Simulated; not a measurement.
## Geometry relaxation of Ti12Si (part 1 of 2)

The run: geometry relaxation of Ti12Si (slab, 13 atoms in the cell). Method and program: DFT PBE, scalar-relativistic, plane waves, PAW, PAW set soft_1, no spin polarisation.

The structure derives from an entry of the Crystallography Open Database. The input holds or restrains some coordinates.

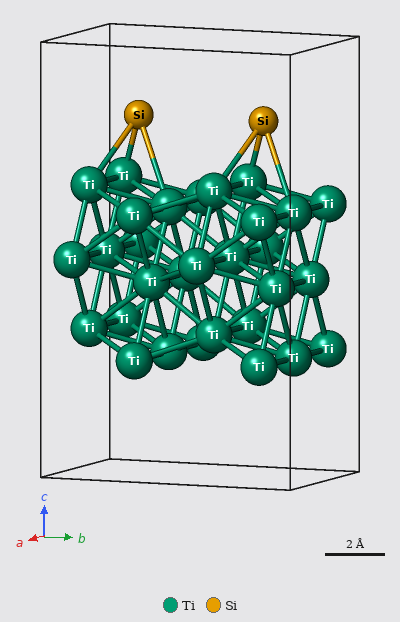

Fig. 1: The structure as given in the input (ball-and-stick view of the 1 × 2 repeat of the cell, with the vacuum cut short, seen slightly off an axis).

## Summary

```json
{"quantity": "outcome", "value": "converged under the restraints of the input"}
{"quantity": "electrons treated", "value": "148"}
{"quantity": "free energy", "value": "−30623.7992 eV"}
{"quantity": "work function, top face", "value": "4.98 eV"}
{"quantity": "work function, bottom face", "value": "3.74 eV"}
{"quantity": "Fermi energy", "value": "2.408 eV"}
{"quantity": "gap on the k-point mesh", "value": "none (metallic)"}
{"quantity": "final volume", "value": "581.65 Å³"}
{"quantity": "work function (upper face)", "value": "4.98 eV"}
{"quantity": "largest force (length of the vector) at the end, held atoms and coordinates included", "value": "1.577 eV/Å"}
{"quantity": "hardware", "value": "4 threads of Arm Neoverse V2, 24 GiB of memory available, shared host"}
{"quantity": "wall time", "value": "76 s (CPU time 4.9 min)"}
{"quantity": "peak memory", "value": "1.6 GiB"}
```

## Input
```yaml
crystal:
  lattice:
    - [5.8763264169, 0.0, 0.0]
    - [0.0, 4.650465418, 0.0]
    - [0.0, 0.0, 21.2842241681]
  atoms:
    - { symbol: Ti, position: [0.0, 0.75, 0.1879326194] }
    - { symbol: Ti, position: [0.5, 0.75, 0.1879326194] }
    - { symbol: Ti, position: [0.25, 0.25, 0.2277825408] }
    - { symbol: Ti, position: [0.75, 0.25, 0.2277825408] }
    - { symbol: Ti, position: [0.25, 0.75, 0.3074823836] }
    - { symbol: Ti, position: [0.75, 0.75, 0.3074823836] }
    - { symbol: Ti, position: [0.0, 0.25, 0.3461292001] }
    - { symbol: Ti, position: [0.5, 0.25, 0.3461292001] }
    - { symbol: Ti, position: [0.0, 0.75, 0.4220680055] }
    - { symbol: Ti, position: [0.5, 0.75, 0.4220680055] }
    - { symbol: Ti, position: [0.25, 0.25, 0.4596937192] }
    - { symbol: Ti, position: [0.75, 0.25, 0.4596937192] }
    - { symbol: Si, position: [0.3333333333, 0.4166666667, 0.5622660687] }
basis:
  ecutwfc: 420
kpoints:
  mp_grid: { grid: [5, 6, 1] }
hamiltonian:
  xc: pbe
  pseudopotentials: { kind: paw, paw: { folder: soft_1 } }
scf:
  occupations: { method: gaussian, width: 0.1 }
output:
  forces: true
  eigenvalues: true
relax:
  adjacent_minimum: "off"
  f_tol: 0.025
  max_steps: 16
  constraints:
    - { sites: [0, 1, 2, 3, 4, 5, 6, 7, 8, 9, 10, 11] }
    - { sites: [12], fix: xy }
efield:
  axis: 3
  dipole_correction: true
  ramp_width: 0.04
```

Command:
```bash
dft run input.yaml --threads 4 --pin off --max-ram 12288MiB --backend cpu --events-out ev --progress --plain --runs-dir out
```

## Log
```
Engine: dft, aarch64-unknown-linux-gnu
Pseudopotentials: kind: paw
Pseudopotential: Ti, paw, valence charge 12, recommended cutoff 420 eV (normal), [file]
Pseudopotential: Si, paw, valence charge 4, recommended cutoff 420 eV (normal), [file]
Functional definition: PBE
  parameter kappa = 0.804
  parameter beta = 0.06672455060314922
  exchange = pbe_x(kappa = kappa, mu = beta*pi^2/3)
  correlation = pbe_c(beta = beta)
Crystal: 13 atoms, lattice volume = 581.648 Å³
Basis set: ecut = 420 eV, 11395 PW (Γ), exchange–correlation on 80×64×288 points (8 copies of the dense FFT grid, shifted against one another)
Bands: 89, of which v1, the nominal top of the filled ones, is band 74 counted from 1 (73 counted from 0)
Symmetry: 1 space group operations
Space group: P1 (ITA 1), of the structure as read, at distance tolerance 8.3e-5 Å
k-points: 16 of 30 (time reversal used)
Non-local potential: Ti, projectors of the file, l = 0: 3, l = 1: 2, l = 2: 3, l = 3: 1
Non-local potential: Si, projectors of the file, l = 0: 2, l = 1: 2, l = 2: 1
PAW form: soft (Blöchl's): semilocal exchange-correlation on the pseudo side does not see the compensation charge
PAW one-centre angular grid: Ti, 590 points (default); XC on 64 Gauss nodes
PAW one-centre angular grid: Si, 110 points (default); XC on 64 Gauss nodes
Initial density: superposition of atomic densities (neutral atoms: chi_scale 0, normalization atom)
Initial wavefunctions: pseudopotential atomic-orbital guess
Functional: x = pbe(κ = 0.804, μ = 0.2195149727645171), c = pbe(β = 0.06672455060314922)
SCF iter   1: F=—  HF=-30635.641387 eV  |F-HF|=—  |Δ(HF+E_count)|=         —  Δρ=5.21e-2  dr2=1.94e2  ethr=3.10e-3  p=-0.000 e·Å  D=-2.04e-7 V/Å  ΔV_dip=0.00 eV  dr2_dipole=5.94e-1  V_vac-E_F(+/−)=7.89/7.89 eV  ⟨swp⟩=10.1  Hψ=7118  notcnv=0
efield: sawtooth ramp at fractional position 0.8551 (placed from the atoms, in the widest stretch of the axis that holds none; the zero of the levels goes with the place), width 0.0400; the density the first Hamiltonian is built on has a dipole p = -0.000 e·Å; the dipole correction subtracts the counter field D = -2.04e-7 V/Å, which shifts the + side's vacuum level by +0.00 eV against the − side's; the planar-averaged density in the ramp window peaks in size at 5.1e-7 e/Å³
preconditioner: auto → LDOS  [metal: Δε(μ)=0.030 eV  Ē_g=2.623 eV  σ=0.100 eV  W_gap=0.16  n_scr=104 (ndim 8)  ℏωp=11.1 eV  f_vac=0.494  D(μ)=17.39/eV (n_scr^D=124)  β→1.0]
SCF iter   2: F=—  HF=-30639.544266 eV  |F-HF|=—  |Δ(HF+E_count)|=    3.90e0  Δρ=7.20e-2  dr2=3.79e2  ethr=3.10e-3  p=-0.183 e·Å  D=-5.68e-2 V/Å  ΔV_dip=1.21 eV  dr2_dipole=2.50e1  V_vac-E_F(+/−)=1.06/-0.15 eV  ⟨swp⟩=13.1  Hψ=9432  notcnv=0  defer=49
SCF iter   3: F=—  HF=-30625.207940 eV  |F-HF|=—  |Δ(HF+E_count)|=    1.43e1  Δρ=2.18e-2  dr2=2.54e1  ethr=3.10e-3  p=-0.110 e·Å  D=-3.43e-2 V/Å  ΔV_dip=0.73 eV  dr2_dipole=1.38e0  V_vac-E_F(+/−)=3.76/3.03 eV  ⟨swp⟩=8.6  Hψ=4710  notcnv=0  defer=79
SCF iter   4: F=—  HF=-30623.862293 eV  |F-HF|=—  |Δ(HF+E_count)|=    1.35e0  Δρ=9.11e-3  dr2=2.60e0  ethr=3.10e-3  p=-0.142 e·Å  D=-4.42e-2 V/Å  ΔV_dip=0.94 eV  dr2_dipole=8.40e-1  V_vac-E_F(+/−)=5.25/4.31 eV  ⟨swp⟩=6.9  Hψ=3157  notcnv=0  defer=65
SCF iter   5: F=—  HF=-30623.814034 eV  |F-HF|=—  |Δ(HF+E_count)|=   4.83e-2  Δρ=5.12e-3  dr2=9.51e-1  ethr=1.76e-3  p=-0.122 e·Å  D=-3.81e-2 V/Å  ΔV_dip=0.81 eV  dr2_dipole=4.46e-1  V_vac-E_F(+/−)=5.18/4.37 eV  ⟨swp⟩=7.1  Hψ=3120  notcnv=0  defer=58
SCF iter   6: F=—  HF=-30623.797424 eV  |F-HF|=—  |Δ(HF+E_count)|=   1.66e-2  Δρ=2.60e-3  dr2=2.84e-1  ethr=6.43e-4  p=-0.143 e·Å  D=-4.44e-2 V/Å  ΔV_dip=0.94 eV  dr2_dipole=9.65e-2  V_vac-E_F(+/−)=5.16/4.21 eV  ⟨swp⟩=4.2  Hψ=2229  notcnv=0  defer=55
SCF iter   7: F=—  HF=-30623.793630 eV  |F-HF|=—  |Δ(HF+E_count)|=   3.79e-3  Δρ=1.35e-3  dr2=9.35e-2  ethr=1.92e-4  p=-0.172 e·Å  D=-5.35e-2 V/Å  ΔV_dip=1.14 eV  dr2_dipole=4.46e-2  V_vac-E_F(+/−)=5.04/3.90 eV  ⟨swp⟩=2.8  Hψ=1761  notcnv=0  defer=53
SCF iter   8: F=—  HF=-30623.794637 eV  |F-HF|=—  |Δ(HF+E_count)|=   1.01e-3  Δρ=8.28e-4  dr2=3.14e-2  ethr=6.32e-5  p=-0.194 e·Å  D=-6.03e-2 V/Å  ΔV_dip=1.28 eV  dr2_dipole=1.49e-2  V_vac-E_F(+/−)=4.98/3.70 eV  ⟨swp⟩=1.9  Hψ=1453  notcnv=0  defer=51
SCF iter   9: F=—  HF=-30623.794220 eV  |F-HF|=—  |Δ(HF+E_count)|=   4.17e-4  Δρ=3.57e-4  dr2=3.07e-3  ethr=2.12e-5  p=-0.194 e·Å  D=-6.03e-2 V/Å  ΔV_dip=1.28 eV  dr2_dipole=1.87e-3  V_vac-E_F(+/−)=4.99/3.70 eV  ⟨swp⟩=1.9  Hψ=1473  notcnv=0  defer=50
SCF iter  10: F=—  HF=-30623.795600 eV  |F-HF|=—  |Δ(HF+E_count)|=   1.38e-3  Δρ=2.15e-4  dr2=1.20e-3  ethr=2.07e-6  p=-0.191 e·Å  D=-5.95e-2 V/Å  ΔV_dip=1.27 eV  dr2_dipole=3.78e-4  V_vac-E_F(+/−)=4.99/3.72 eV  ⟨swp⟩=2.4  Hψ=1834  notcnv=0  defer=50
SCF iter  11: F=—  HF=-30623.795679 eV  |F-HF|=—  |Δ(HF+E_count)|=   7.90e-5  Δρ=8.30e-5  dr2=2.45e-4  ethr=8.08e-7  p=-0.190 e·Å  D=-5.90e-2 V/Å  ΔV_dip=1.26 eV  dr2_dipole=1.11e-4  V_vac-E_F(+/−)=4.99/3.74 eV  ⟨swp⟩=2.1  Hψ=1720  notcnv=0  defer=50
SCF iter  12: F=-30623.795683 eV  HF=-30623.795692 eV  |F-HF|=9.06e-6  |Δ(HF+E_count)|=   1.33e-5  Δρ=3.28e-5  dr2=1.25e-5  ethr=1.06e-8  p=-0.189 e·Å  D=-5.89e-2 V/Å  ΔV_dip=1.25 eV  dr2_dipole=1.97e-6  V_vac-E_F(+/−)=4.99/3.74 eV  ⟨swp⟩=23.1  Hψ=8989  notcnv=0
SCF 1 converged in 12 iterations: F = -30623.795683 eV  dr2 = 1.25e-5
  greatest PAW one-centre occupation: 0.999 electrons in one spin orbital (limit 2), on the Ti atom at site 5 (counted from 0), in its partial waves of l = 0
relax step   1: F+E_penalty+E_count = -30623.79568296 eV  Δ(F+E_penalty+E_count) = +0.000e0 eV  max|allowed force component| = 2.229e-1 eV/Å  Δτ_max = 0.0000 Å  (12 SCF iters, dr2 threshold 1.56e-5 eV, accepted)
Initial density: handed on by an earlier stage of this run
Initial wavefunctions: those handed on with the density
iter 1 solved again at ethr=3.15e-5 eV; its pass at ethr=3.10e-3 eV (dr2=4.67e-2 eV) is discarded
SCF iter   1: F=—  HF=-30623.799341 eV  |F-HF|=—  |Δ(HF+E_count)|=         —  Δρ=1.21e-3  dr2=4.86e-2  ethr=3.15e-5  p=-0.189 e·Å  D=-5.89e-2 V/Å  ΔV_dip=1.25 eV  dr2_dipole=1.77e-2  V_vac-E_F(+/−)=5.00/3.75 eV  ⟨swp⟩=1.0  Hψ=3424  notcnv=0  defer=2
efield: sawtooth ramp at fractional position 0.8551 (handed on by an earlier solve), width 0.0400; the density the first Hamiltonian is built on has a dipole p = -0.189 e·Å; the dipole correction subtracts the counter field D = -5.89e-2 V/Å, which shifts the + side's vacuum level by +1.25 eV against the − side's; the planar-averaged density in the ramp window peaks in size at 5.8e-6 e/Å³
preconditioner: auto → LDOS  [metal: Δε(μ)=0.019 eV  Ē_g=2.253 eV  σ=0.100 eV  W_gap=0.11  n_scr=104 (ndim 8)  ℏωp=11.1 eV  f_vac=0.510  D(μ)=21.84/eV (n_scr^D=174)  β→1.0]
SCF iter   2: F=—  HF=-30623.797911 eV  |F-HF|=—  |Δ(HF+E_count)|=   1.43e-3  Δρ=4.51e-4  dr2=2.46e-3  ethr=3.15e-5  p=-0.190 e·Å  D=-5.91e-2 V/Å  ΔV_dip=1.26 eV  dr2_dipole=2.56e-4  V_vac-E_F(+/−)=5.00/3.74 eV  ⟨swp⟩=1.8  Hψ=1408  notcnv=0  defer=2
SCF iter   3: F=—  HF=-30623.799048 eV  |F-HF|=—  |Δ(HF+E_count)|=   1.14e-3  Δρ=2.49e-4  dr2=8.17e-4  ethr=1.66e-6  p=-0.189 e·Å  D=-5.88e-2 V/Å  ΔV_dip=1.25 eV  dr2_dipole=2.47e-5  V_vac-E_F(+/−)=4.99/3.74 eV  ⟨swp⟩=2.6  Hψ=1868  notcnv=0  defer=2
SCF iter   4: F=—  HF=-30623.799034 eV  |F-HF|=—  |Δ(HF+E_count)|=   1.45e-5  Δρ=1.01e-4  dr2=1.34e-4  ethr=5.52e-7  p=-0.189 e·Å  D=-5.87e-2 V/Å  ΔV_dip=1.25 eV  dr2_dipole=8.08e-7  V_vac-E_F(+/−)=4.99/3.74 eV  ⟨swp⟩=2.0  Hψ=1765  notcnv=0  defer=2
SCF iter   5: F=—  HF=-30623.799042 eV  |F-HF|=—  |Δ(HF+E_count)|=   8.55e-6  Δρ=5.22e-5  dr2=3.42e-5  ethr=9.04e-8  p=-0.188 e·Å  D=-5.85e-2 V/Å  ΔV_dip=1.25 eV  dr2_dipole=1.91e-6  V_vac-E_F(+/−)=4.99/3.74 eV  ⟨swp⟩=2.1  Hψ=1737  notcnv=0  defer=2
SCF iter   6: F=-30623.799042 eV  HF=-30623.799044 eV  |F-HF|=2.59e-6  |Δ(HF+E_count)|=   2.03e-6  Δρ=1.29e-5  dr2=2.88e-6  ethr=2.10e-9  p=-0.188 e·Å  D=-5.85e-2 V/Å  ΔV_dip=1.24 eV  dr2_dipole=1.11e-6  V_vac-E_F(+/−)=4.99/3.74 eV  ⟨swp⟩=10.9  Hψ=5993  notcnv=0
SCF 2 converged in 6 iterations: F = -30623.799042 eV  dr2 = 2.88e-6
relax step   2: F+E_penalty+E_count = -30623.79904156 eV  Δ(F+E_penalty+E_count) = -3.359e-3 eV  max|allowed force component| = 4.846e-2 eV/Å  Δτ_max = 0.0246 Å  (6 SCF iters, dr2 threshold 3.11e-6 eV, accepted)
SCF iter   1: F=—  HF=-30623.798340 eV  |F-HF|=—  |Δ(HF+E_count)|=         —  Δρ=3.15e-4  dr2=3.21e-3  ethr=2.34e-5  p=-0.188 e·Å  D=-5.85e-2 V/Å  ΔV_dip=1.24 eV  dr2_dipole=1.13e-3  V_vac-E_F(+/−)=4.99/3.74 eV  ⟨swp⟩=1.0  Hψ=1776  notcnv=0
efield: sawtooth ramp at fractional position 0.8551 (handed on by an earlier solve), width 0.0400; the density the first Hamiltonian is built on has a dipole p = -0.188 e·Å; the dipole correction subtracts the counter field D = -5.85e-2 V/Å, which shifts the + side's vacuum level by +1.24 eV against the − side's; the planar-averaged density in the ramp window peaks in size at 5.8e-6 e/Å³
preconditioner: auto → LDOS  [metal: Δε(μ)=0.025 eV  Ē_g=2.252 eV  σ=0.100 eV  W_gap=0.14  n_scr=104 (ndim 8)  ℏωp=11.1 eV  f_vac=0.510  D(μ)=22.16/eV (n_scr^D=174)  β→1.0]
SCF iter   2: F=—  HF=-30623.798236 eV  |F-HF|=—  |Δ(HF+E_count)|=   1.04e-4  Δρ=1.16e-4  dr2=1.66e-4  ethr=2.17e-6  p=-0.188 e·Å  D=-5.85e-2 V/Å  ΔV_dip=1.25 eV  dr2_dipole=1.77e-5  V_vac-E_F(+/−)=4.99/3.74 eV  ⟨swp⟩=1.1  Hψ=1649  notcnv=0
SCF iter   3: F=—  HF=-30623.798266 eV  |F-HF|=—  |Δ(HF+E_count)|=   2.95e-5  Δρ=7.22e-5  dr2=6.82e-5  ethr=1.12e-7  p=-0.188 e·Å  D=-5.84e-2 V/Å  ΔV_dip=1.24 eV  dr2_dipole=5.00e-7  V_vac-E_F(+/−)=4.99/3.74 eV  ⟨swp⟩=2.4  Hψ=1897  notcnv=0
SCF iter   4: F=—  HF=-30623.799199 eV  |F-HF|=—  |Δ(HF+E_count)|=   9.33e-4  Δρ=3.27e-5  dr2=1.39e-5  ethr=4.61e-8  p=-0.188 e·Å  D=-5.84e-2 V/Å  ΔV_dip=1.24 eV  dr2_dipole=2.59e-8  V_vac-E_F(+/−)=4.98/3.74 eV  ⟨swp⟩=2.0  Hψ=1801  notcnv=0
SCF iter   5: F=—  HF=-30623.799201 eV  |F-HF|=—  |Δ(HF+E_count)|=   2.08e-6  Δρ=1.58e-5  dr2=3.08e-6  ethr=9.37e-9  p=-0.187 e·Å  D=-5.83e-2 V/Å  ΔV_dip=1.24 eV  dr2_dipole=2.40e-7  V_vac-E_F(+/−)=4.98/3.74 eV  ⟨swp⟩=2.4  Hψ=1710  notcnv=0
SCF iter   6: F=—  HF=-30623.799202 eV  |F-HF|=—  |Δ(HF+E_count)|=   4.59e-7  Δρ=3.56e-6  dr2=2.34e-7  ethr=2.08e-9  p=-0.187 e·Å  D=-5.83e-2 V/Å  ΔV_dip=1.24 eV  dr2_dipole=1.04e-7  V_vac-E_F(+/−)=4.98/3.74 eV  ⟨swp⟩=2.0  Hψ=1811  notcnv=0
SCF iter   7: F=-30623.799202 eV  HF=-30623.799202 eV  |F-HF|=5.19e-8  |Δ(HF+E_count)|=   8.16e-8  Δρ=1.79e-6  dr2=5.37e-8  ethr=6.76e-11  p=-0.187 e·Å  D=-5.83e-2 V/Å  ΔV_dip=1.24 eV  dr2_dipole=1.04e-8  V_vac-E_F(+/−)=4.98/3.74 eV  ⟨swp⟩=9.9  Hψ=5138  notcnv=0
SCF 3 converged in 7 iterations: F = -30623.799202 eV  dr2 = 5.37e-8
relax step   3: F+E_penalty+E_count = -30623.79920166 eV  Δ(F+E_penalty+E_count) = -1.601e-4 eV  max|allowed force component| = 4.360e-4 eV/Å  Δτ_max = 0.0066 Å  (7 SCF iters, accepted)
```

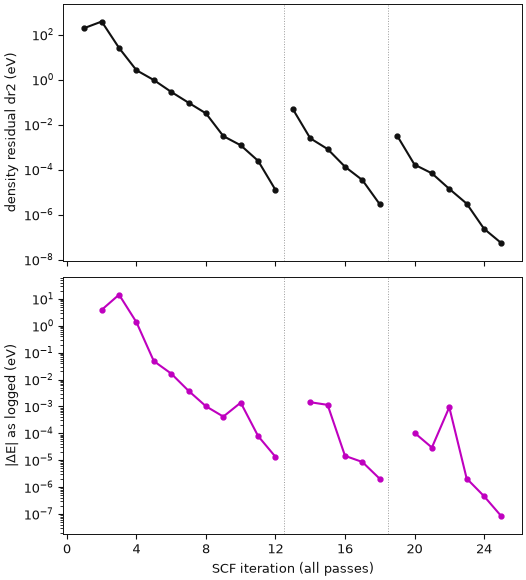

Fig. 2: Convergence of the self-consistent field: density residual dr2 and size of the energy change against the SCF iteration. The dotted lines part the SCF passes of the relaxation: geometry steps, rejected trials and re-solves on a re-selected basis. The passes take 12, 6 and 7 iterations.

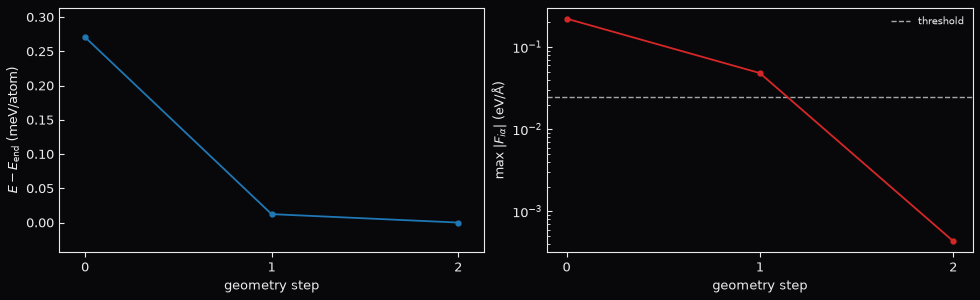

Fig. 3: Progress of the restrained relaxation, step by step (the first geometry is step 0 here and step 1 in the log).
